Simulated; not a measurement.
# Zn_Al (0) in a 54-atom cell of AlN (F-43m), part 2 of 2

Aim: the structure, spin and electronic states of Zn_Al in AlN (F-43m) with charge 0. The model is a cell of 54 host atoms with 1 Al taken out and 1 Zn put in.

Plane-wave PAW DFT, r2SCAN; relaxation and single points of a defect supercell.

So far: The structure; Geometry, r2SCAN.

### 2. Geometry, r2SCAN (continued)

Level of this step: plane-wave PAW DFT, r2SCAN; relaxation of all atoms of a defect supercell; PAW set soft_1.

Relaxation path:

```
step  energy less that of the first step (eV)  largest force component (eV/Å)
   1                                   0.0000                          2.3891
   2                                  -1.2761                          1.3796
   3                                  -1.6533                          0.9152
   4                                  -1.8136                          0.0968
   5                                  -1.8182                          0.0473
   6                                  -1.8192                          0.0239
   7                                  -1.8194                          0.0079
```

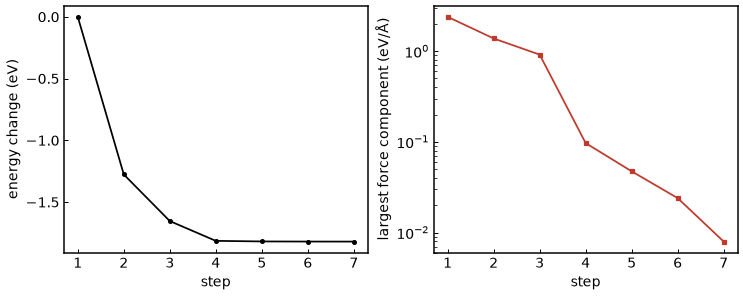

Energy and largest force along the relaxation.

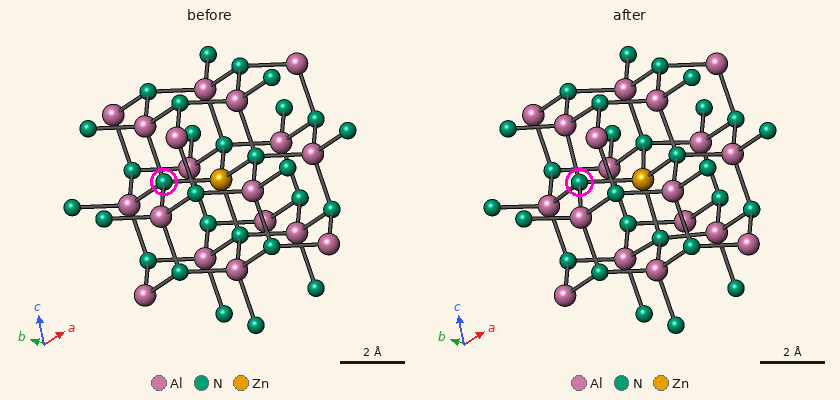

Before and after: the atoms that start within 5 Å of the centre. N18, which moves most, is ringed if it is among them.

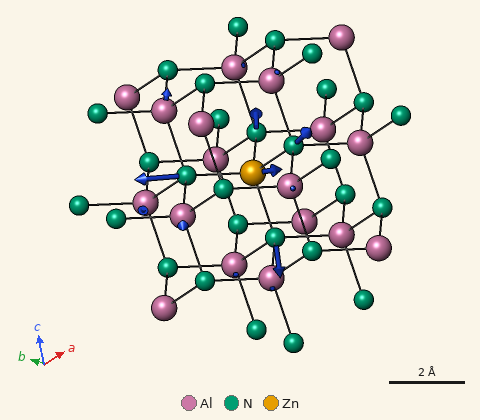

Displacements in the relaxation from the typed sites near the centre, exaggerated, the mean shift taken out; the longest in the cell stands for 0.15 Å.

The atoms that moved most (Å, from the sites as typed, ahead of the random displacement, the mean shift of all atoms taken out):

```
atom      dx      dy      dz  length
 N18   0.080  -0.091  -0.090   0.151
 N36   0.068   0.059   0.059   0.107
 N34  -0.050  -0.077   0.053   0.106
 N30  -0.049   0.053  -0.076   0.105
Zn35  -0.033   0.043   0.043   0.070
Al17  -0.029  -0.025  -0.025   0.046
Al13   0.010   0.036  -0.016   0.041
 Al5   0.011  -0.017   0.035   0.040
```

The largest force component ends at 0.0079 eV/Å, within the tolerance of 0.02 eV/Å. The energy fell by 1.82 eV, counted from the randomly displaced start.

Neighbours of Zn35 at the end:

```
atom  distance (Å)
 N36         1.969
 N30         1.978
 N34         1.979
 N18         2.112
Al53         3.025
Al51         3.030
Al47         3.030
Al23         3.085
Al31         3.085
Al25         3.104
Al21         3.104
Al29         3.110
Al33         3.110
```

### 3. Levels and charges at this geometry

Defect states can disperse in a cell of this size, so the energy is taken again at a 2×2×2 shifted mesh, on the relaxed structure. This run also reports how far each state near the gap is spread, and the spin density at the nuclei.

The sampling is now a 2×2×2 shifted mesh.

File q0_M1.point/input.yaml:

```yaml
crystal:
  checkpoint: "../q0_M1.relax.run"
  host: checkpoint
basis:
  ecutwfc: 500
  xc_grid: 2
hamiltonian:
  xc: r2scan
  pseudopotentials: { kind: paw, paw: { folder: soft_1 } }
kpoints:
  mp_grid: { grid: [2, 2, 2], shift: [0.5, 0.5, 0.5] }
magnetization:
  spin_polarized: true
  initial_magnetization: 1
  spin_locking: { lock_magnetization: hard }
scf:
  occupations: { method: fermi_dirac, width: 0.01 }
  max_iter: 100
output:
  forces: true
  eigenvalues: true
  charged_corrections:
    epsilon: 4.64
    static_epsilon: 8.51
    defect_position: [0.333333, 0.666667, 0.666667]
  eigenstates: { localisation: true }
  populations: true
  efg: {}
checkpoint:
  read: "../q0_M1.relax.run"
  write: "../q0_M1.point.run"
  compress: false
  write_wavefunctions: false
  write_every: 100000
```

Started as:

```
> dft run input.yaml --threads 4 --pin off --max-ram 7536MiB --backend cpu --events-out ev --progress --plain --runs-dir out
```

Numbers of over 12 decimals in the logs are rounded to 6 here.

What it wrote:

```text
[...]
crystal.checkpoint: the structure is that of <dir>, a `relax` run, at its step 7: its result, under r2scan at a charge of 0 e; 54 atoms read, 0 with a starting moment; crystal.structure_sha256 for this input is
[...]
Crystal: 54 atoms, lattice volume = 563.102 Å³
Basis set: ecut = 500 eV, 14331 PW (Γ), exchange–correlation on 144×144×144 points (8 copies of the dense FFT grid, shifted against one another)
Bands: 167, of which v1, the nominal top of the filled ones, is band 113 counted from 1 (112 counted from 0)
Symmetry: 1 space group operations
[...]
k-points: 4 of 8 (time reversal used)
[...]
Stability of the state it starts from, as read at its close in the collinear treatment: not read, because the mixer in use, unlike msr1, does not test its closes by its own steps (another_mixer); its run was given moments
Starting moments: Σ|m| = 1 μB on 54 of 54 sites; this step starts from the density that it was given
[...]
SCF iter  12: F=-27848.286142 eV  HF=-27848.286142 eV  |F-HF|=7.49e-9  |Δ(HF+E_count)|=   1.82e-8  Δρ=1.42e-6 (↑1.33e-6 ↓1.42e-6)  dr2=2.46e-8  dr2_τ=2.73e-10  dr2_m=3.07e-10  M=1.000 μB ∫|m|=1.130 μB  ethr=4.44e-11  ⟨swp⟩=18.1  Hψ=8246  notcnv=0
SCF 1 converged in 12 iterations: F = -27848.286142 eV  dr2 = 2.46e-8
[...]
this state was not tested for a lower state beside it, because the mixer in use, unlike msr1, does not test its closes by its own steps (another_mixer; see scf.mixing.algorithm and scf.lower_state_search)
SCF converged after 12 iterations
Magnetization: 1.0000 μB (113.0000 up, 112.0000 down)
Absolute magnetization: 1.1348 μB (∫|ρ↑−ρ↓|, with the PAW one-centre terms)
[...]
Per-site moments (μB) at R_I (Å): [(7.907128233780007e-7, 0.779844), (0.000810761, 0.779480), (-2.500024979061558e-7, 0.779480), [... 51 left out ...]
Free energy (F): -27848.286142 eV
[...]
Internal energy: -27848.284804 eV  (E = F + TS)
E sigma→0 (E₀):  -27848.285473 eV
Entropy (-TS):   -0.001337 eV (-0.025 meV/atom)
Fermi energy:    7.158902 (↑ 9.045793, ↓ 7.158902) eV
[...]
--- Forces (eV/Å), atoms counted from 1 ---
  atom   1  Al    -0.00486406     0.03021881     0.02599530
  atom   2  N     -0.04838176    -0.02404154    -0.02054031
  [... 15 atoms left out ...]
  atom  18  N     -0.14274704     0.17729714     0.17146787
  [... 4 atoms left out ...]
  atom  23  Al     0.11456408    -0.03863250     0.01114914
  [... 6 atoms left out ...]
  atom  30  N     -0.20981952     0.02399651     0.09432151
  atom  31  Al     0.11779228     0.00746595    -0.04254430
  [... 2 atoms left out ...]
  atom  34  N     -0.20624692     0.10621332     0.02495104
  atom  35  Zn     0.35131697    -0.18796389    -0.18087649
  atom  36  N     -0.12655243    -0.07234250    -0.07268193
  [... 10 atoms left out ...]
  atom  47  Al    -0.04918488     0.09190340     0.00221519
  [... 3 atoms left out ...]
  atom  51  Al    -0.04408765    -0.01887284     0.09676866
  [... 1 atom left out ...]
  atom  53  Al    -0.00251547     0.08034179     0.09278530
  [... 1 atom left out ...]
  max |Σ_I F_I| component: 1.31e-2 eV/Å
--- PAW observables at the nuclei: V_zz in 10²¹ V/m², potentials from the cell's mean, atoms counted from 1 ---
  [... 34 lines on atoms farther from the defect left out ...]
  atom  18  N  V_zz =    +6.043835   η = 0.1032   by run symmetry: allowed
            electrostatic potential = -516.115838 V   contact ρ = 1412.627951 e/Å³   contact ρ_s (e/Å³): all electrons +0.354317, valence +0.750367
  [... 8 lines on atoms farther from the defect left out ...]
  atom  23  Al V_zz =    -0.722967   η = 0.2292   by run symmetry: allowed
[...]
atom  30  N  V_zz =    +2.858760   η = 0.2573   by run symmetry: allowed
[...]
atom  31  Al V_zz =    -0.722948   η = 0.2420   by run symmetry: allowed
[...]
atom  34  N  V_zz =    +2.875111   η = 0.2587   by run symmetry: allowed
[...]
atom  35  Zn V_zz =    +8.251147   η = 0.4700   by run symmetry: allowed
[...]
atom  36  N  V_zz =    +0.892192   η = 0.2359   by run symmetry: allowed
[...]
atom  47  Al V_zz =    +0.565930   η = 0.8647   by run symmetry: allowed
[...]
atom  51  Al V_zz =    +0.587305   η = 0.7957   by run symmetry: allowed
[...]
atom  53  Al V_zz =    -0.669263   η = 0.1006   by run symmetry: allowed
[...]
--- Band table (eV; the first three rows and the last of 8) ---
[...]
[... further k-points left out ...]
--- Löwdin populations: 54 sites ---
  site symbol       q [e]    m [muB]
     0     Al      1.8854    -0.0000
     1      N      6.0460     0.0011
  [... 15 atoms left out ...]
    17      N      5.9830     0.4058
  [... 4 atoms left out ...]
    22     Al      1.9036    -0.0020
  [... 6 atoms left out ...]
    29      N      6.1015     0.1685
    30     Al      1.9038    -0.0020
  [... 2 atoms left out ...]
    33      N      6.1008     0.1698
    34     Zn     10.4582     0.0246
    35      N      6.1522     0.0531
  [... 10 atoms left out ...]
    46     Al      1.9144    -0.0077
  [... 3 atoms left out ...]
    50     Al      1.9146    -0.0077
  [... 1 atom left out ...]
    52     Al      1.9121    -0.0016
  [... 1 atom left out ...]
  spilling = 0.008146 (of n_electrons = 225.000000)
```

Wall time 1.9 min (4 threads of Arm Neoverse V1, shared host); peak memory 3 GiB; 7.5 min of CPU time.

The column dr2 measures how far the density is from self-consistency, as an energy; F and HF (Harris–Foulkes) agree once it is small.

Under r2SCAN at a 2×2×2 shifted mesh the largest force component on this structure is 0.35 eV/Å, so it isn't at rest in these settings.

From eigenstates.tsv, first k-point; energies on the run's zero. The participation number counts the atoms that a state is spread over, of 54; bands count from 0.

```
spin  band  energy (eV)  occupation  participation  largest share on  share
down   105        6.383        1.00           29.8               N50   0.05
down   106        6.452        1.00           27.1               N36   0.09
down   107        6.454        1.00           26.6               N36   0.08
down   108        6.599        1.00           27.1               N38   0.06
down   109        6.612        1.00           26.7               N38   0.06
down   110        6.859        1.00            6.5               N36   0.34
down   111        7.184        0.07            7.5               N30   0.23
down   112        7.470        0.00            5.3               N18   0.38
down   113       11.899        0.00           49.7               Al9   0.03
down   114       11.955        0.00           49.8              Al15   0.03
down   115       11.961        0.00           49.2               Al9   0.03
  up   107        6.417        1.00           28.8               N36   0.07
  up   108        6.544        1.00           26.0               N18   0.08
  up   109        6.565        1.00           26.5               N38   0.06
  up   110        6.728        1.00            8.6               N36   0.28
  up   111        6.832        1.00           14.3               N18   0.12
  up   112        6.905        1.00           10.2               N34   0.19
  up   113       11.892        0.00           50.0               Al9   0.03
  up   114       11.947        0.00           49.8              Al11   0.03
  up   115       11.957        0.00           49.2               Al9   0.03
  up   116       12.041        0.00           53.0               N18   0.02
  up   117       12.728        0.00           49.9              Al17   0.03
```

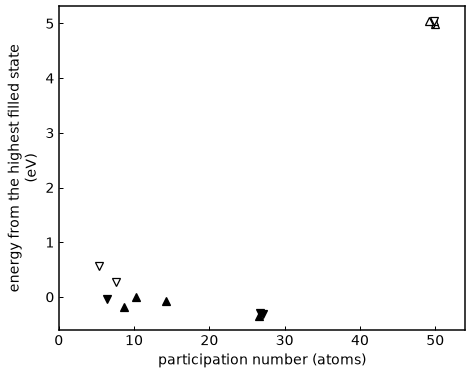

States next to the filling edge at the first k-point: energy against spread. Filled marks are occupied, open marks empty; triangles up and down are the spins.

Valence electrons by atom (Löwdin), nearest atoms first, with the excess over far atoms of the same element, which can also hold differences between inequivalent host sites (the log counts sites from 0):

```
atom  distance from the centre (Å)  electrons  excess
Zn35                          0.07     10.458       -
 N30                          2.00      6.102   0.057
 N34                          2.00      6.101   0.056
 N36                          2.00      6.152   0.108
 N18                          2.04      5.983  -0.061
Al51                          3.09      1.915   0.027
Al47                          3.09      1.914   0.027
Al53                          3.09      1.912   0.025
```

The largest moments in the atoms' spheres: N18 0.27, N34 0.12, N30 0.11, Zn35 0.06, N50 0.06, N42 0.06 μB.

Isotropic hyperfine couplings from the contact spin densities (Fermi contact term with core polarisation, no dipolar part), the largest:

```
atom  isotope  distance from the centre (Å)  contact spin density (e/Å³)  A (MHz)
Zn35     67Zn                          0.07                        -1.25    -51.9
Al13     27Al                          3.10                       -0.118    -20.4
 Al5     27Al                          3.11                       -0.118    -20.3
 N18      14N                          2.04                        0.354     17.0
Al17     27Al                          3.12                      -0.0910    -15.7
Al51     27Al                          3.09                      -0.0650    -11.2
Al47     27Al                          3.09                      -0.0647    -11.2
Al21     27Al                          3.10                      -0.0507     -8.8
Al25     27Al                          3.10                      -0.0504     -8.7
Al33     27Al                          3.10                      -0.0409     -7.1
```

From the caveats of place-levels on the r2SCAN run of this state at a 2×2×2 shifted mesh, each cut to its opening words:

- charge 0 (1 μB): flagged: stability check not made

### 4. Summary of results

```yaml
charge: 0
total_moment: 1.00 μB, locked in the input
energy_gained_in_the_first_finished_relaxation_of_this_state_as_set_up: 1.82 eV, from the randomly displaced start
largest_displacement_from_the_ideal_sites: 0.15 Å
neighbours_of_zn35: N 1.97, N 1.98, N 1.98, N 2.11, Al 3.03, Al 3.03, Al 3.03, Al 3.09, Al 3.09 Å
move_of_zn35_off_its_site: 0.07 Å
states_at_the_filling_edge: highest filled above lowest empty
largest_moment_in_an_atom_s_sphere: 0.27 μB on N18
```

At charge 0 the cell relaxes by 1.82 eV from its start (a figure that depends in part on that start) in its first finished relaxation; after the last one (r2SCAN) atoms stand up to 0.15 Å from the ideal sites. place-levels (r2SCAN) holds charge 0 at 1 μB, and puts (+1/0) at 0.04 eV and (0/−1) at 0.77 eV above the valence top, with a gap of 3.92 eV. The energy fell by 1.819 eV from the randomly displaced start; against the sites as typed, N18 ends farthest off, by 0.15 Å, once the mean shift is taken out. Under r2SCAN at a 2×2×2 shifted mesh, the highest filled level lies above the lowest empty one, over k-points or spin channels, under a smearing of 0.01 eV. Limits: r2SCAN makes the gap too small and tends to spread out bound carriers; force components of up to 0.35 eV/Å remain in a run at the final settings.

[Logs are printed without paths, hosts, clocks, repeated set-up lines and the standing remarks that a program may print on its own settings, such as how far it seeks lower states.]

[Hosts, paths, dates, database ids (printed as entryN), source tags and the programs' standing remarks are cut or masked in the printed files.]

[A defect's name tells the site on which it was built; relaxed atoms can leave that site.]

[For some hosts the program warned that the k-mesh of the response run may be too coarse for force constants and the static dielectric constant; such warnings are not shown here.]
